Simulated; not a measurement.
Geometry relaxation of GaP

System: GaP (2 atoms in the cell).
Method: DFT PBEsol, scalar-relativistic, plane waves, PAW, no spin polarisation.

The structure derives from an entry of the Crystallography Open Database. It belongs to a series of runs on one base structure; here: relaxed at -1 GPa.

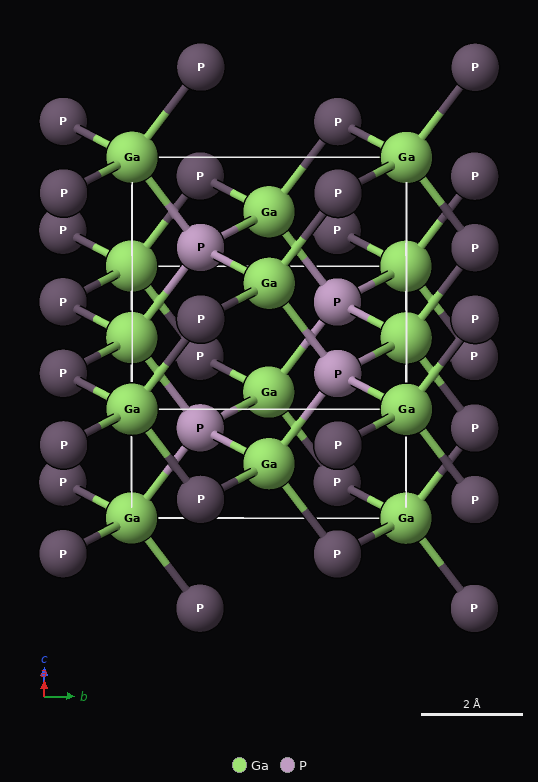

The input geometry (ball-and-stick view of the cell 4 times as large as that of the calculation, set on its symmetry axes, seen at an oblique angle; neighbours outside the cell are drawn fainter).

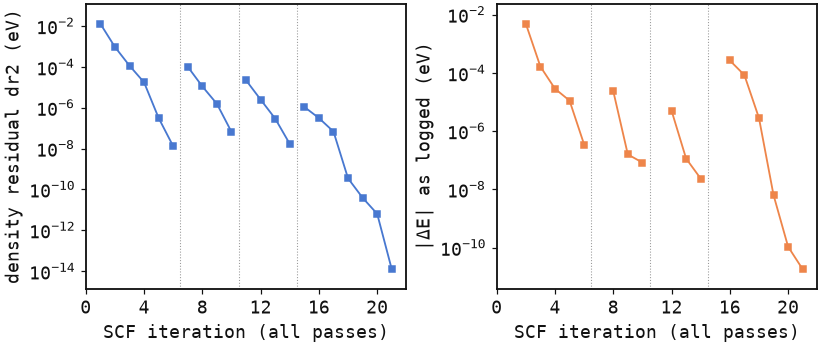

Convergence of the self-consistent field: density residual dr2 and size of the energy change against the SCF iteration. The dotted lines part the SCF passes of the relaxation: geometry steps, rejected trials and re-solves on a re-selected basis. The passes take 6, 4, 4 and 7 iterations.

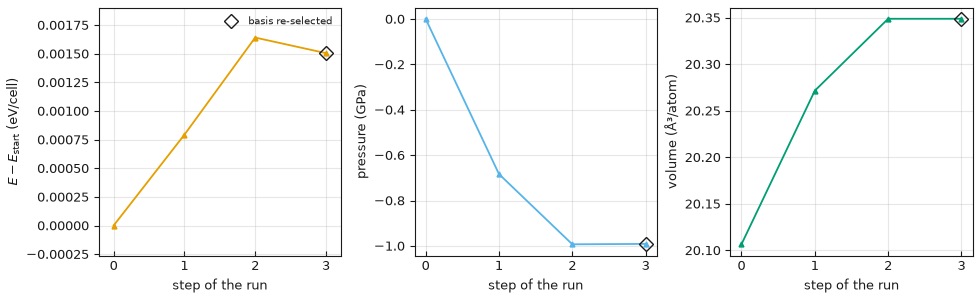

Progress of the relaxation, step by step (the first geometry is step 0 here and step 1 in the log). The atoms keep their places relative to the cell (all moves are under 0.005 Å). The volume changes by +1.2 %, with a = b = c 5.438 → 5.460 Å (+0.4 %). Distances before and after: Ga1–P2 2.355 → 2.364 Å. The space group stays F-43m (No. 216). Over 2 geometry steps the energy rises by 1.6 meV per cell of the calculation. With the target pressure of -1 GPa, the enthalpy E + pV changes by −1.4 meV per cell of the calculation. All forces vanish by symmetry, so only the cell relaxes. The pressure goes from 0.00 to −0.99 GPa. A last SCF at the same geometry on a re-selected plane-wave basis shifts the energy by −0.1 meV per cell of the calculation. (Atoms are counted from 1 in the order of the input.)

These pictures come from the run below.

**The input**
```yaml
crystal:
  lattice:
    - [0.0, 2.7192250973, 2.7192250973]
    - [2.7192250973, 0.0, 2.7192250973]
    - [2.7192250973, 2.7192250973, 0.0]
  atoms:
    - { symbol: Ga, position: [0.0, 0.0, 0.0] }
    - { symbol: P, position: [0.75, 0.75, 0.75] }
basis:
  ecutwfc: 420
kpoints:
  mp_grid: { grid: [8, 8, 8] }
hamiltonian:
  xc: pbesol
scf:
  occupations: { method: fixed }
output:
  forces: true
  stress: true
  eigenvalues: true
relax:
  adjacent_minimum: "off"
  f_tol: 0.001
  max_steps: 60
  cell: { stress_tol: 0.02, p_target: -1.0 }
```

Command:
```bash
dft run input.yaml --threads 1 --pin off --max-ram 3072MiB --backend cpu --events-out ev --progress --plain --runs-dir out
```

**Output**
```
Engine: dft, x86_64-unknown-linux-gnu
Pseudopotentials: kind: paw
Pseudopotential: Ga, paw, valence charge 13, recommended cutoff 420 eV (normal), Ga.paw
Pseudopotential: P, paw, valence charge 5, recommended cutoff 420 eV (normal), P.paw
Functional definition: PBEsol
  exchange = pbesol_x
  correlation = pbesol_c
Crystal: 2 atoms, lattice volume = 40.213 Å³
Basis set: ecut = 420 eV, 749 PW (Γ), exchange–correlation on 54×54×54 points (8 copies of the dense FFT grid, shifted against one another)
Bands: 13, of which v1, the nominal top of the filled ones, is band 9 counted from 1 (8 counted from 0)
Symmetry: 24 space group operations
Space group: F-43m (ITA 216), of the structure as read, at distance tolerance 3.4e-5 Å
k-points: 29 of 512 (time reversal used)
Non-local potential: Ga, projectors of the file, l = 0: 2, l = 1: 2, l = 2: 3, l = 3: 1
Non-local potential: P, projectors of the file, l = 0: 2, l = 1: 2, l = 2: 2
PAW form: soft (Blöchl's): semilocal exchange-correlation on the pseudo side does not see the compensation charge
PAW frozen core: Ga, regenerated for the run's functional, and the local potential with it (the file was generated under x = pbe(κ = 0.804, μ = 0.2195149727645171), c = pbe(β = 0.06672455060314922))
PAW frozen core: P, regenerated for the run's functional, and the local potential with it (the file was generated under x = pbe(κ = 0.804, μ = 0.2195149727645171), c = pbe(β = 0.06672455060314922))
PAW one-centre angular grid: Ga, 590 points (default); XC on 64 Gauss nodes
PAW one-centre angular grid: P, 110 points (default); XC on 64 Gauss nodes
Initial density: superposition of atomic densities (neutral atoms: chi_scale 0, normalization atom), corrected by the library's trained network
Initial wavefunctions: pseudopotential atomic-orbital guess
Functional: x = pbesol(κ = 0.804, μ = 0.12345679012345678), c = pbesol(β = 0.046)
SCF iter   1: F=—  HF=-4484.059753 eV  |F-HF|=—  |Δ(HF+E_count)|=         —  Δρ=4.45e-3  dr2=1.29e-2  ethr=1.77e-3  ⟨swp⟩=5.0  Hψ=1996  notcnv=0  defer=51
preconditioner: auto → none  [insulator: Δε(μ)=1.438 eV  Ē_g=15.463 eV  n_scr=14 (ndim 8)  ℏωp=24.8 eV  f_vac=0.011  ε∞_Penn≈3.6]
SCF iter   2: F=—  HF=-4484.054943 eV  |F-HF|=—  |Δ(HF+E_count)|=   4.81e-3  Δρ=1.72e-3  dr2=9.43e-4  ethr=7.19e-5  ⟨swp⟩=2.8  Hψ=789  notcnv=0  defer=56
SCF iter   3: F=—  HF=-4484.054780 eV  |F-HF|=—  |Δ(HF+E_count)|=   1.63e-4  Δρ=5.04e-4  dr2=1.14e-4  ethr=5.24e-6  ⟨swp⟩=2.7  Hψ=734  notcnv=0  defer=55
SCF iter   4: F=—  HF=-4484.054752 eV  |F-HF|=—  |Δ(HF+E_count)|=   2.84e-5  Δρ=2.52e-4  dr2=1.74e-5  ethr=6.34e-7  ⟨swp⟩=2.0  Hψ=691  notcnv=0  defer=53
SCF iter   5: F=—  HF=-4484.054763 eV  |F-HF|=—  |Δ(HF+E_count)|=   1.11e-5  Δρ=3.81e-5  dr2=3.12e-7  ethr=9.67e-8  ⟨swp⟩=2.0  Hψ=472  notcnv=0  defer=44
SCF iter   6: F=-4484.054763 eV  HF=-4484.054764 eV  |F-HF|=1.25e-8  |Δ(HF+E_count)|=   3.46e-7  Δρ=7.74e-6  dr2=1.29e-8  ethr=5.56e-10  ⟨swp⟩=9.3  Hψ=2379  notcnv=0
SCF 1 converged in 6 iterations: F = -4484.054763 eV  dr2 = 1.29e-8
  greatest PAW one-centre occupation: 0.994 electrons in one spin orbital (limit 2), on the Ga atom at site 0 (counted from 0), in its partial waves of l = 2
relax step   1: F+E_penalty+E_count = -4484.05476349 eV  Δ(F+E_penalty+E_count) = +0.000e0 eV  max|allowed force component| = 2.313e-16 eV/Å  Δτ_max = 0.0000 Å  P = +0.001 GPa  Ω = 40.213 Å³  (6 SCF iters, dr2 threshold 1.00e-7 eV, accepted)
Crystal: 2 atoms, lattice volume = 40.543 Å³
Basis set: ecut = 420 eV, 821 PW (Γ), exchange–correlation on 54×54×54 points (8 copies of the dense FFT grid, shifted against one another)
Initial density: handed on by an earlier stage of this run
Initial wavefunctions: those handed on with the density
iter 1 solved again at ethr=5.29e-7 eV; its pass at ethr=3.10e-3 eV (dr2=9.53e-5 eV) is discarded
SCF iter   1: F=—  HF=-4484.053994 eV  |F-HF|=—  |Δ(HF+E_count)|=         —  Δρ=4.24e-4  dr2=1.01e-4  ethr=5.29e-7  ⟨swp⟩=2.3  Hψ=2252  notcnv=0  defer=52
preconditioner: auto → none  [insulator: Δε(μ)=1.513 eV  Ē_g=15.441 eV  n_scr=14 (ndim 8)  ℏωp=24.7 eV  f_vac=0.006  ε∞_Penn≈3.6]
SCF iter   2: F=—  HF=-4484.053971 eV  |F-HF|=—  |Δ(HF+E_count)|=   2.35e-5  Δρ=1.64e-4  dr2=1.10e-5  ethr=5.29e-7  ⟨swp⟩=2.0  Hψ=479  notcnv=0  defer=52
SCF iter   3: F=—  HF=-4484.053971 eV  |F-HF|=—  |Δ(HF+E_count)|=   1.58e-7  Δρ=6.54e-5  dr2=1.54e-6  ethr=6.10e-8  ⟨swp⟩=2.8  Hψ=645  notcnv=0  defer=52
SCF iter   4: F=-4484.053970 eV  HF=-4484.053971 eV  |F-HF|=1.07e-7  |Δ(HF+E_count)|=   8.33e-8  Δρ=1.58e-5  dr2=6.52e-8  ethr=1.11e-9  ⟨swp⟩=8.1  Hψ=2644  notcnv=0
SCF 2 converged in 4 iterations: F = -4484.053970 eV  dr2 = 6.52e-8
relax step   2: F+E_penalty+E_count = -4484.05397044 eV  Δ(F+E_penalty+E_count) = +7.931e-4 eV  max|allowed force component| = 4.163e-17 eV/Å  Δτ_max = 0.0000 Å  P = -0.683 GPa  Ω = 40.543 Å³  energy of the carried Pulay correction = -8.536e-5 eV  (4 SCF iters, dr2 threshold 2.00e-7 eV, accepted)
Crystal: 2 atoms, lattice volume = 40.698 Å³
iter 1 solved again at ethr=1.15e-7 eV; its pass at ethr=3.10e-3 eV (dr2=2.07e-5 eV) is discarded
SCF iter   1: F=—  HF=-4484.053127 eV  |F-HF|=—  |Δ(HF+E_count)|=         —  Δρ=1.96e-4  dr2=2.20e-5  ethr=1.15e-7  ⟨swp⟩=2.1  Hψ=2229  notcnv=0  defer=34
preconditioner: auto → none  [insulator: Δε(μ)=1.523 eV  Ē_g=15.424 eV  n_scr=14 (ndim 8)  ℏωp=24.7 eV  f_vac=0.006  ε∞_Penn≈3.6]
SCF iter   2: F=—  HF=-4484.053122 eV  |F-HF|=—  |Δ(HF+E_count)|=   5.03e-6  Δρ=7.97e-5  dr2=2.49e-6  ethr=1.15e-7  ⟨swp⟩=2.0  Hψ=476  notcnv=0  defer=35
SCF iter   3: F=—  HF=-4484.053122 eV  |F-HF|=—  |Δ(HF+E_count)|=   1.14e-7  Δρ=2.70e-5  dr2=2.91e-7  ethr=1.38e-8  ⟨swp⟩=2.4  Hψ=555  notcnv=0  defer=34
SCF iter   4: F=-4484.053122 eV  HF=-4484.053122 eV  |F-HF|=3.20e-8  |Δ(HF+E_count)|=   2.35e-8  Δρ=7.87e-6  dr2=1.68e-8  ethr=1.11e-9  ⟨swp⟩=8.3  Hψ=2285  notcnv=0
SCF 3 converged in 4 iterations: F = -4484.053122 eV  dr2 = 1.68e-8
relax step   3: F+E_penalty+E_count = -4484.05312207 eV  Δ(F+E_penalty+E_count) = +8.484e-4 eV  max|allowed force component| = 4.221e-17 eV/Å  Δτ_max = 0.0000 Å  P = -0.993 GPa  Ω = 40.698 Å³  energy of the carried Pulay correction = -1.251e-4 eV  (4 SCF iters, dr2 threshold 2.00e-7 eV, accepted)
Initial wavefunctions: pseudopotential atomic-orbital guess (no wavefunctions were taken with the density)
iter 1 solved again at ethr=1.16e-6 eV; its pass at ethr=3.10e-3 eV (dr2=2.08e-4 eV) is discarded
SCF iter   1: F=—  HF=-4484.052908 eV  |F-HF|=—  |Δ(HF+E_count)|=         —  Δρ=3.54e-4  dr2=1.09e-6  ethr=1.16e-6  ⟨swp⟩=2.9  Hψ=2963  notcnv=0  defer=56
preconditioner: auto → none  [insulator: Δε(μ)=1.527 eV  Ē_g=15.423 eV  n_scr=14 (ndim 8)  ℏωp=24.7 eV  f_vac=0.006  ε∞_Penn≈3.6]
SCF iter   2: F=—  HF=-4484.053172 eV  |F-HF|=—  |Δ(HF+E_count)|=   2.65e-4  Δρ=1.77e-4  dr2=3.10e-7  ethr=6.06e-9  ⟨swp⟩=2.1  Hψ=643  notcnv=0  defer=48
SCF iter   3: F=—  HF=-4484.053256 eV  |F-HF|=—  |Δ(HF+E_count)|=   8.34e-5  Δρ=3.41e-5  dr2=6.78e-8  ethr=1.72e-9  ⟨swp⟩=2.0  Hψ=638  notcnv=0  defer=48
SCF iter   4: F=—  HF=-4484.053258 eV  |F-HF|=—  |Δ(HF+E_count)|=   2.82e-6  Δρ=1.90e-6  dr2=3.45e-10  ethr=3.77e-10  ⟨swp⟩=2.0  Hψ=643  notcnv=0  defer=48
SCF iter   5: F=—  HF=-4484.053258 eV  |F-HF|=—  |Δ(HF+E_count)|=   6.38e-9  Δρ=3.38e-7  dr2=3.86e-11  ethr=1.92e-12  ⟨swp⟩=2.3  Hψ=655  notcnv=0  defer=48
SCF iter   6: F=—  HF=-4484.053258 eV  |F-HF|=—  |Δ(HF+E_count)|=  1.08e-10  Δρ=1.32e-7  dr2=6.30e-12  ethr=1.00e-12  ⟨swp⟩=1.1  Hψ=380  notcnv=0  defer=48
SCF iter   7: F=-4484.053258 eV  HF=-4484.053258 eV  |F-HF|=9.09e-13  |Δ(HF+E_count)|=  1.82e-11  Δρ=1.10e-8  dr2=1.22e-14  ethr=1.00e-12  ⟨swp⟩=10.3  Hψ=2338  notcnv=0
SCF 4 converged in 7 iterations: F = -4484.053258 eV  dr2 = 1.22e-14
relax step   4: F+E_penalty+E_count = -4484.05325837 eV  Δ(F+E_penalty+E_count) = -1.363e-4 eV  max|allowed force component| = 8.789e-17 eV/Å  Δτ_max = 0.0000 Å  P = -0.991 GPa  Ω = 40.698 Å³  stress off target by 8.77e-3 GPa  SCF on the basis re-selected at this cell (its energy is not comparable with the rows above)  (7 SCF iters)
basis re-selected at this cell: Δ(F+E_penalty+E_count) = -1.363e-4 eV, ΔP = +0.002 GPa vs the last step (what re-selecting the basis moved, of the pressure what is left beyond the Pulay correction that the steps carried, after the strain that the cell walked since its last selection, with what the two solves' SCF thresholds leave and, on support functions, any second-order correction that the steps lacked; it is no measure of the basis error at this ecutwfc). This SCF's stress stands 8.77e-3 GPa from its target on what of the cell is left free (relax.cell.stress_tol is 2.00e-2 GPa) and its largest allowed force component is 8.79e-17 eV/Å (relax.f_tol is 1.00e-3 eV/Å): within both
SCF converged after 7 iterations
Free energy (F): -4484.053258 eV
Harris-Foulkes:  -4484.053258 eV  (|F-HF|=9.09e-13)
Internal energy: -4484.053258 eV  (E = F + TS)
E sigma→0 (E₀):  -4484.053258 eV
Fermi energy:    6.927530 eV
--- Per-component energies (eV) ---
  E_band       = -61.293429
  E_kinetic    = 185.917341
  E_local      = -2205.342483  (includes V_loc(G=0)·N_el)
  E_nonlocal   = 460.092679
  E_hartree    = 1017.956386
  E_xc         = -129.557905
  E_vxc        = -118.865097  (∫ρ·V_xc dr)
  E_paw        = -2503.717657  (= ΣΔE_a)
  E_vpaw       = -419.008527  (= ΣTr[D̂ρ^β])
  E_aug_tail   = -0.000111  (compensation charges beyond the density's cutoff)
  E_ewald      = -1310.310584
  E_core_change = 0.909074  (= ΣΔE_core)
  E_smearing   = -0.000000  (= −TS)
  E_closure    = 0.000000  (closes the sum)
  Σ components = -4484.053258   (vs F -4484.053258, Δ=0.00e0)
--- Forces (eV/Å), atoms counted from 1 ---
  atom   1  Ga    -0.00000000    -0.00000000     0.00000000
  atom   2  P      0.00000000    -0.00000000    -0.00000000
  max |Σ_I F_I| component: 6.94e-17 eV/Å
--- Stress (GPa, compression-positive) ---
       -0.991233      -0.000000       0.000000
       -0.000000      -0.991233       0.000000
        0.000000       0.000000      -0.991233
  P = ⅓ Tr σ = -0.9912 GPa (-9.912 kbar)
--- Band table (eV; the first three rows and the last of 29) ---
  k-point 0: bands = ["-7.6176", "-7.6176", "-7.6176", "-7.5192", "-7.5192", "-5.5522", "6.9275", "6.9275", "6.9275", "8.6277", "10.7470", "10.7470", "10.7470"]
  k-point 1: bands = ["-7.6310", "-7.6129", "-7.6129", "-7.5192", "-7.5192", "-5.3502", "5.2756", "6.6962", "6.6962", "9.2772", "11.0972", "11.0972", "11.3025"]
  k-point 2: bands = ["-7.6605", "-7.6030", "-7.6030", "-7.5179", "-7.5179", "-4.7774", "3.0266", "6.2621", "6.2621", "8.9811", "11.6002", "11.6002", "13.1502"]
  k-point 28: bands = ["-7.7139", "-7.5797", "-7.5585", "-7.5344", "-7.5105", "-2.4871", "0.3574", "3.3257", "3.4775", "11.5221", "11.7290", "12.9206", "12.9498"]
--- Relaxed structure (3 steps of the walk, 3 accepted, 1 SCFs on fresh bases) ---
  F+E_penalty+E_count = -4484.05325837 eV   max|allowed force component| = 8.789e-17 eV/Å   (the final SCF, on the basis selected at the relaxed cell)
  cell:  # Å, volume = 40.6975 Å³
    - [-1.694211200937784e-33, 2.730105119091605, 2.730105119091605]
    - [2.730105119091605, 5.8342009776654515e-33, 2.730105119091605]
    - [2.730105119091605, 2.730105119091605, 6.891490674491287e-33]
  atoms:
    - { symbol: Ga, position: [7.2887585400796996e-34, -8.410176947713901e-34, -6.109240330076291e-34] }
    - { symbol: P, position: [0.7499999999999999, 0.7499999999999999, 0.7499999999999999] }
```

**Trajectory as extended XYZ (Å, eV, eV/Å), 4 frames, from step=1 to step=4**
```
2
Lattice="0.0000 2.7192 2.7192 2.7192 0.0000 2.7192 2.7192 2.7192 0.0000" Properties=species:S:1:pos:R:3:forces:R:3 step=1 energy=-4484.05476 pressure_GPa=0.00
Ga    0.0000    0.0000    0.0000    0.0000   0.0000   0.0000
P     4.0788    4.0788    4.0788    0.0000   0.0000   0.0000
2
Lattice="0.0000 2.7266 2.7266 2.7266 0.0000 2.7266 2.7266 2.7266 0.0000" Properties=species:S:1:pos:R:3:forces:R:3 step=2 energy=-4484.05397 pressure_GPa=-0.68
Ga    0.0000    0.0000    0.0000    0.0000   0.0000   0.0000
P     4.0900    4.0900    4.0900    0.0000   0.0000   0.0000
2
Lattice="0.0000 2.7301 2.7301 2.7301 0.0000 2.7301 2.7301 2.7301 0.0000" Properties=species:S:1:pos:R:3:forces:R:3 step=3 energy=-4484.05312 pressure_GPa=-0.99
Ga    0.0000    0.0000    0.0000    0.0000   0.0000   0.0000
P     4.0952    4.0952    4.0952    0.0000   0.0000   0.0000
2
Lattice="0.0000 2.7301 2.7301 2.7301 0.0000 2.7301 2.7301 2.7301 0.0000" Properties=species:S:1:pos:R:3:forces:R:3 step=4 energy=-4484.05326 pressure_GPa=-0.99
Ga    0.0000    0.0000    0.0000    0.0000   0.0000   0.0000
P     4.0952    4.0952    4.0952    0.0000   0.0000   0.0000
```

**Results in brief**

| quantity | value |
| --- | --- |
| outcome | converged |
| space group (tolerance 0.01 Å) | F-43m (216) |
| electrons treated | 18 |
| free energy | −4484.0533 eV |
| Fermi energy | 6.928 eV |
| gap on the k-point mesh | 1.53 eV |
| pressure | −0.99 GPa |
| final volume | 40.70 Å³ |
| largest force (length of the vector) at the end | under 0.001 eV/Å |
| final cell | a = 3.861 Å, b = 3.861 Å, c = 3.861 Å, α = 60.00°, β = 60.00°, γ = 60.00° |
| hardware | 1 thread of Intel Xeon @ 2.50GHz (Skylake/Cascade Lake), 189 GiB of memory available, shared host |
| wall time | 20 s |
| peak memory | 0.34 GiB |
